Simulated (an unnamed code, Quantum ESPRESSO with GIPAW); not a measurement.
# How the field shapes the ¹⁷O line of YScO₃

YScO₃ in the hexagonal space group P6₃/mmc. Shieldings were computed by the GIPAW method with PBEsol in Quantum ESPRESSO, after the atoms had been relaxed in the given cell. The field gradients at the nuclei come from a PBEsol calculation by the unnamed code on the same atoms. ¹⁷O has spin 5/2. Drawn is its central transition under fast spinning, to second order in the quadrupolar coupling, with 0.67 ppm of broadening; dotted lines mark the isotropic shifts.

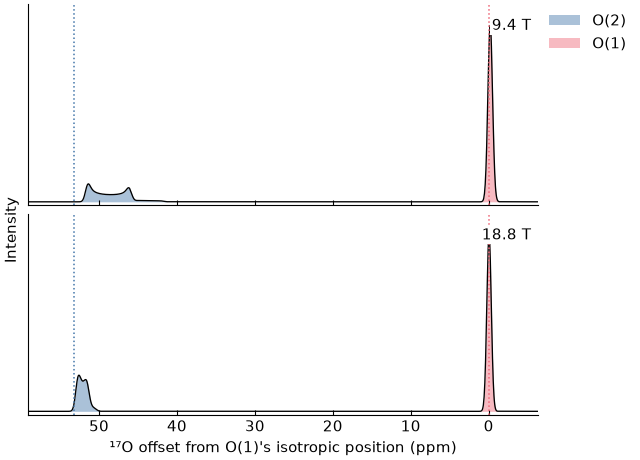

| site | neighbours | atoms in the computed cell | offset (ppm) | C_Q (MHz) | η |
| --- | --- | --- | --- | --- | --- |
| O(2) | three Sc at 2.07 Å | 2 | 53.3 | 1.51 | 0.00 |
| O(1) | one Sc and three Y at 2.08 to 2.31 Å | 4 | 0.0 | 0.31 | 0.00 |

Each site gives one such line: its steps and horns come from crystallites in all orientations, not from several sites. The second-order effect pulls the line to the right of its isotropic position, the centre of gravity of O(2) by 4.7 ppm at 9.4 T and by 1.2 ppm at 18.8 T. In ppm it falls with the square of the field, so the line also narrows by the same factor, 4.0. O(2) has the larger coupling and therefore the broader line of the two. NMR of YScO₃ has been measured on another structure (Pnma).

Wall times in the study that this comes from, which may hold more runs than are used here (PBEsol, YScO3, 10 atoms, k-mesh 7×7×2), on shared hosts:

| program | run | cutoff | hardware | wall time |
| --- | --- | --- | --- | --- |
| unnamed code | SCF and fields at the nuclei | 420 eV | 4 threads of Intel Xeon Platinum 8488C (Sapphire Rapids) | 1.9 s |

Each time is that of one step. Some steps read the files of earlier runs, which need not all be listed here.

[This study's Quantum ESPRESSO runs used a patched development version (8.0dev).]
